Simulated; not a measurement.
# Field-gradient calculation of C

- system: C (P6₃/mmc, 4 atoms in the cell)
- method: DFT, PBEsol, PAW with the program's default frozen-core files, scalar-relativistic, no spin polarisation

The structure derives from an entry of the Crystallography Open Database. It belongs to a series of runs on one base structure; here: zz strain of -2 %, PAW files. Figures and captions count atoms from 1; the log counts them from 0 in places.

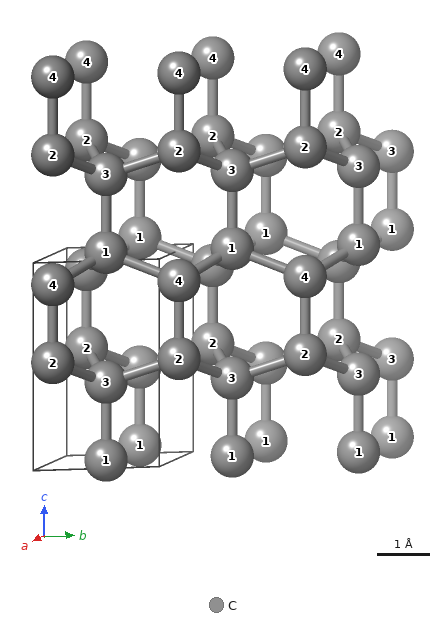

Fig. 1: The structure (ball-and-stick view of the cell of the calculation, repeated 2 × 3 × 2, seen slightly off an axis; atoms are numbered from 1 in the order of the input). Near neighbours in the crystal (not all of them lie inside the picture): C has 4 C at 1.51 to 1.54 Å.

The input:
```yaml
crystal:
  lattice:
    - [2.5220988435, 0.0, 0.0]
    - [-1.2610494217, 2.1842016693, 0.0]
    - [0.0, 0.0, 4.036228]
  atoms:
    - { symbol: C, position: [0.3333333333, 0.6666666667, 0.0625] }
    - { symbol: C, position: [0.6666666667, 0.3333333333, 0.5625] }
    - { symbol: C, position: [0.3333333333, 0.6666666667, 0.4375] }
    - { symbol: C, position: [0.6666666667, 0.3333333333, 0.9375] }
kpoints:
  mp_grid: { grid: [16, 16, 9] }
scf:
  occupations: { method: fermi_dirac, width: 0.05 }
hamiltonian:
  xc: pbesol
  pseudopotentials: { kind: paw }
output:
  forces: true
  stress: true
  eigenvalues: true
  efg: { contact_densities: true }
  write_density: true
  write_potential: true
  elf: true
  volumetric_format: npy
```

Run on 1 thread of Arm Neoverse V2, 24 GiB of memory available, shared host.

Launched with:
```bash
dft run input.yaml --threads 1 --pin off --max-ram 6144MiB --backend cpu --events-out ev --progress --plain --runs-dir out
```

Log:
```
Engine: dft, aarch64-unknown-linux-gnu
Pseudopotentials: kind: paw
Pseudopotential: C, paw, valence charge 4, recommended cutoff 420 eV (normal), C.paw
Functional definition: PBEsol
  exchange = pbesol_x
  correlation = pbesol_c
Crystal: 4 atoms, lattice volume = 22.235 Å³
Basis set: ecut = 420 eV, 439 PW (Γ), exchange–correlation on 36×36×54 points (8 copies of the dense FFT grid, shifted against one another)
Bands: 12, of which v1, the nominal top of the filled ones, is band 8 counted from 1 (7 counted from 0)
Symmetry: 24 space group operations
Space group: P63/mmc (ITA 194), of the structure as read, at distance tolerance 2.8e-5 Å
k-points: 150 of 2304
Non-local potential: C, projectors of the file, l = 0: 2, l = 1: 2, l = 2: 1
PAW form: soft (Blöchl's): semilocal exchange-correlation on the pseudo side does not see the compensation charge
PAW frozen core: C, regenerated for the run's functional, and the local potential with it (the file was generated under x = pbe(κ = 0.804, μ = 0.2195149727645171), c = pbe(β = 0.06672455060314922))
PAW one-centre angular grid: C, 110 points (default); XC on 64 Gauss nodes
Initial density: superposition of atomic densities (neutral atoms: chi_scale 0, normalization atom), corrected by the library's trained network
Initial wavefunctions: pseudopotential atomic-orbital guess
Functional: x = pbesol(κ = 0.804, μ = 0.12345679012345678), c = pbesol(β = 0.046)
SCF iter   1: F=—  HF=-986.476588 eV  |F-HF|=—  |Δ(HF+E_count)|=         —  Δρ=8.41e-3  dr2=1.11e-2  ethr=1.77e-3  ⟨swp⟩=5.8  Hψ=10573  notcnv=0
preconditioner: auto → none  [insulator: Δε(μ)=3.134 eV  Ē_g=17.066 eV  σ=0.050 eV  W_gap=1.00  n_scr=2 (ndim 8)  ℏωp=31.5 eV  f_vac=0.000  D(μ)=0.00/eV (n_scr^D=0)  ε∞_Penn≈4.4]
SCF iter   2: F=—  HF=-986.472547 eV  |F-HF|=—  |Δ(HF+E_count)|=   4.04e-3  Δρ=3.09e-3  dr2=1.34e-3  ethr=6.91e-5  ⟨swp⟩=2.0  Hψ=3713  notcnv=0
SCF iter   3: F=—  HF=-986.472098 eV  |F-HF|=—  |Δ(HF+E_count)|=   4.49e-4  Δρ=3.56e-4  dr2=7.40e-6  ethr=8.38e-6  ⟨swp⟩=2.7  Hψ=3181  notcnv=0
SCF iter   4: F=—  HF=-986.472102 eV  |F-HF|=—  |Δ(HF+E_count)|=   4.07e-6  Δρ=2.70e-5  dr2=1.13e-7  ethr=4.63e-8  ⟨swp⟩=1.4  Hψ=1958  notcnv=0
iter 5 did not close the SCF: its close was put off for the readings that it lacked (scf_convergence_deferred on its scf_iter line)
SCF iter   5: F=-986.472102 eV  HF=-986.472102 eV  |F-HF|=8.14e-10  |Δ(HF+E_count)|=   4.01e-8  Δρ=6.17e-6  dr2=3.65e-9  ethr=7.08e-10  ⟨swp⟩=2.7  Hψ=3119  notcnv=0
SCF iter   6: F=-986.472102 eV  HF=-986.472102 eV  |F-HF|=7.50e-12  |Δ(HF+E_count)|=  4.56e-10  Δρ=4.55e-7  dr2=1.36e-11  ethr=2.28e-11  ⟨swp⟩=4.6  Hψ=8898  notcnv=0
SCF 1 converged in 6 iterations: F = -986.472102 eV  dr2 = 1.36e-11
  greatest PAW one-centre occupation: 0.646 electrons in one spin orbital (limit 2), on the C atom at site 3 (counted from 0), in its partial waves of l = 0
SCF converged after 6 iterations
Free energy (F): -986.472102 eV
Harris-Foulkes:  -986.472102 eV  (|F-HF|=7.50e-12)
Internal energy: -986.472102 eV  (E = F + TS)
E sigma→0 (E₀):  -986.472102 eV
Fermi energy:    15.560234 eV
--- Per-component energies (eV) ---
  E_band       = 72.561172
  E_kinetic    = 370.976788
  E_local      = -243.038440  (includes V_loc(G=0)·N_el)
  E_nonlocal   = 107.427539
  E_hartree    = 53.293897
  E_xc         = -194.295854
  E_vxc        = -241.981445  (∫ρ·V_xc dr)
  E_paw        = -381.564182  (= ΣΔE_a)
  E_vpaw       = -27.411091  (= ΣTr[D̂ρ^β])
  E_aug_tail   = 0.000038  (compensation charges beyond the density's cutoff)
  E_ewald      = -699.356290
  E_core_change = 0.084402  (= ΣΔE_core)
  E_smearing   = -0.000000  (= −TS)
  E_closure    = 0.000000  (closes the sum)
  Σ components = -986.472102   (vs F -986.472102, Δ=0.00e0)
--- Forces (eV/Å), atoms counted from 1 ---
  atom   1  C      0.00000000    -0.00000000    -0.07010468
  atom   2  C     -0.00000000     0.00000000    -0.07010468
  atom   3  C      0.00000000    -0.00000000     0.07010468
  atom   4  C     -0.00000000     0.00000000     0.07010468
  max |Σ_I F_I| component: 2.08e-17 eV/Å
--- Stress (GPa, compression-positive) ---
      -11.685915      -0.000000      -0.000000
        0.000000     -11.685915      -0.000000
       -0.000000      -0.000000      43.435646
  P = ⅓ Tr σ = 6.6879 GPa (66.879 kbar)
--- PAW observables at the nuclei: V_zz in 10²¹ V/m², potentials from the cell's mean, atoms counted from 1 ---
  atom   1  C  V_zz =    -0.237177   η = 0.0000   by run symmetry: allowed
            electrostatic potential = -419.458038 V   contact ρ = 859.206037 e/Å³
  atom   2  C  V_zz =    -0.237177   η = 0.0000   by run symmetry: allowed
            electrostatic potential = -419.458038 V   contact ρ = 859.206037 e/Å³
  atom   3  C  V_zz =    -0.237177   η = 0.0000   by run symmetry: allowed
            electrostatic potential = -419.458038 V   contact ρ = 859.206037 e/Å³
  atom   4  C  V_zz =    -0.237177   η = 0.0000   by run symmetry: allowed
            electrostatic potential = -419.458038 V   contact ρ = 859.206037 e/Å³
--- Band table (eV; the first three rows and the last of 150) ---
  k-point 0: bands = ["-8.1642", "-1.8354", "-0.0975", "10.3943", "10.3943", "13.4622", "13.9981", "13.9981", "18.4423", "18.4423", "20.3488", "21.2858"]
  k-point 1: bands = ["-8.0746", "-2.6651", "0.8789", "10.4686", "10.4686", "12.9919", "13.8096", "13.8096", "18.6375", "18.6375", "20.4682", "21.2840"]
  k-point 2: bands = ["-7.8060", "-3.8718", "2.5209", "10.6884", "10.6884", "11.7592", "13.3303", "13.3303", "19.1416", "19.1416", "20.7200", "21.2761"]
  k-point 149: bands = ["-0.4615", "-0.0071", "1.2227", "1.6656", "3.9824", "4.7173", "9.5983", "9.7866", "22.0886", "22.1429", "22.6718", "24.4791"]
```

File rho_z.tsv:
```
# z_ang	rho[e/angstrom^3]
# format = dft-planar-average/11
# lattice	2.522098843	-0.000000000	0.000000000
# lattice	-1.261049422	2.184201669	0.000000000
# lattice	0.000000000	0.000000000	4.036228000
# sites	4
# site	6	0.000000000	1.456134446	0.252264250
# site	6	1.261049422	0.728067223	2.270378250
# site	6	0.000000000	1.456134446	1.765849750
# site	6	1.261049422	0.728067223	3.783963750
0.000000	1.104263e0
0.149490	1.044482e0
0.298980	8.998073e-1
0.448470	7.377620e-1
0.597960	5.987071e-1
0.747450	4.928187e-1
0.896940	4.286102e-1
1.046429	4.152285e-1
1.195919	4.548255e-1
1.345409	5.412146e-1
1.494899	6.644230e-1
1.644389	8.173938e-1
1.793879	9.784688e-1
1.943369	1.088689e0
2.092859	1.088689e0
2.242349	9.784688e-1
2.391839	8.173938e-1
2.541329	6.644230e-1
2.690819	5.412146e-1
2.840309	4.548255e-1
2.989799	4.152285e-1
3.139288	4.286102e-1
3.288778	4.928187e-1
3.438268	5.987071e-1
3.587758	7.377620e-1
3.737248	8.998073e-1
3.886738	1.044482e0
```

File v_z.tsv:
```
# z_ang	v_es[eV]	v_tot[eV]
# format = dft-planar-average/11
# xc	pbesol
# density_cutoff_ev	1680
# datasets	C=:simpson_from_first_knot:soft:shift=-124771
# lattice	2.522098843	-0.000000000	0.000000000
# lattice	-1.261049422	2.184201669	0.000000000
# lattice	0.000000000	0.000000000	4.036228000
# sites	4
# site	6	0.000000000	1.456134446	0.252264250
# site	6	1.261049422	0.728067223	2.270378250
# site	6	0.000000000	1.456134446	1.765849750
# site	6	1.261049422	0.728067223	3.783963750
0.000000	-7.238711e0	-2.304859e1
0.149490	-6.270455e0	-2.183849e1
0.298980	-3.483851e0	-1.838578e1
0.448470	3.794001e-1	-1.351324e1
0.597960	4.616958e0	-8.207010e0
0.747450	8.662323e0	-3.203109e0
0.896940	1.126250e1	-7.982165e-2
1.046429	1.177777e1	5.022310e-1
1.195919	1.021406e1	-1.314481e0
1.345409	6.733839e0	-5.584127e0
1.494899	2.472109e0	-1.087895e1
1.644389	-1.626793e0	-1.605217e1
1.793879	-5.074041e0	-2.035966e1
1.943369	-6.997431e0	-2.274456e1
2.092859	-6.997431e0	-2.274456e1
2.242349	-5.074041e0	-2.035966e1
2.391839	-1.626793e0	-1.605217e1
2.541329	2.472109e0	-1.087895e1
2.690819	6.733839e0	-5.584127e0
2.840309	1.021406e1	-1.314481e0
2.989799	1.177777e1	5.022310e-1
3.139288	1.126250e1	-7.982165e-2
3.288778	8.662323e0	-3.203109e0
3.438268	4.616958e0	-8.207010e0
3.587758	3.794001e-1	-1.351324e1
3.737248	-3.483851e0	-1.838578e1
3.886738	-6.270455e0	-2.183849e1
```

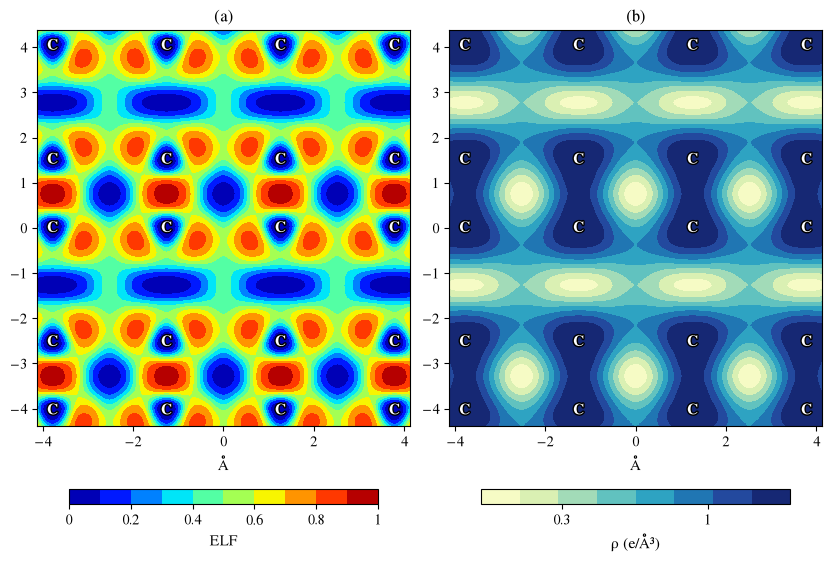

Fig. 2: (a) electron localisation function; (b) valence electron density on the (100) plane of the conventional cell. Atoms in the plane: C. C–C (1.51 Å): ρ is about 1.7 e/Å³ halfway; the ELF peaks at about 0.95 between the atoms (localised, shared-pair bonding). Away from the nuclei the density in this plane falls to 0.15 e/Å³ at its lowest. In a PAW calculation such maps are meaningful between the atoms, not at the nuclei.

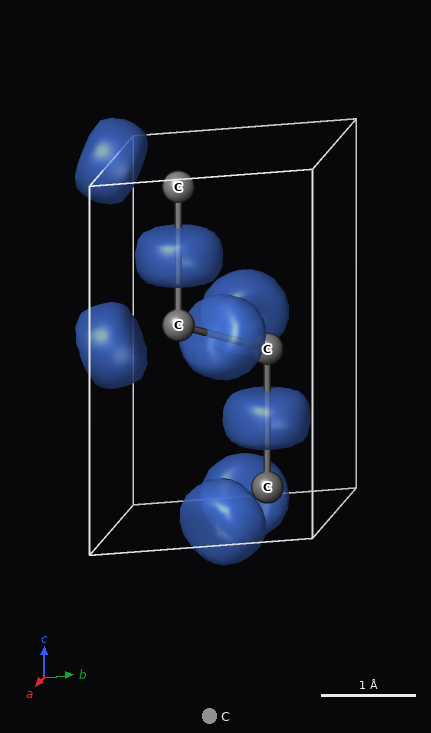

Fig. 3: Isosurface of the ELF at 0.75 (blue), seen slightly off an axis. Core shells and regions of very low density are left out. Sticks mark near contacts. The outline is the cell set on symmetry axes. Values along the shortest contacts: C–C (1.51 Å): the ELF peaks at about 0.95 between the atoms, which marks a shared electron pair.

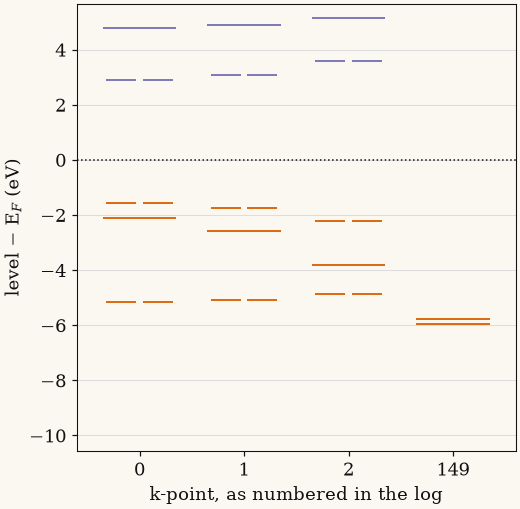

Fig. 4: Kohn–Sham levels near the Fermi level (dotted) at the few k-points that the log prints; levels within 0.02 eV of each other stand side by side. Among these points the highest filled and lowest empty levels are 4.44 eV apart; the gap on the full mesh, 3.17 eV, has an edge at a point that isn't printed.

Results in brief:

```csv
quantity,value
outcome,converged
space group (tolerance 0.01 Å),P6₃/mmc (194)
electrons treated,16
free energy,−986.4721 eV
Fermi energy,15.560 eV
gap on the k-point mesh,3.17 eV
pressure,6.69 GPa
field gradient V_zz (10²¹ V/m²),"C −0.24, C −0.24, C −0.24, C −0.24"
largest force (length of the vector),0.070 eV/Å
wall time,2.7 s
peak memory,0.31 GiB
```
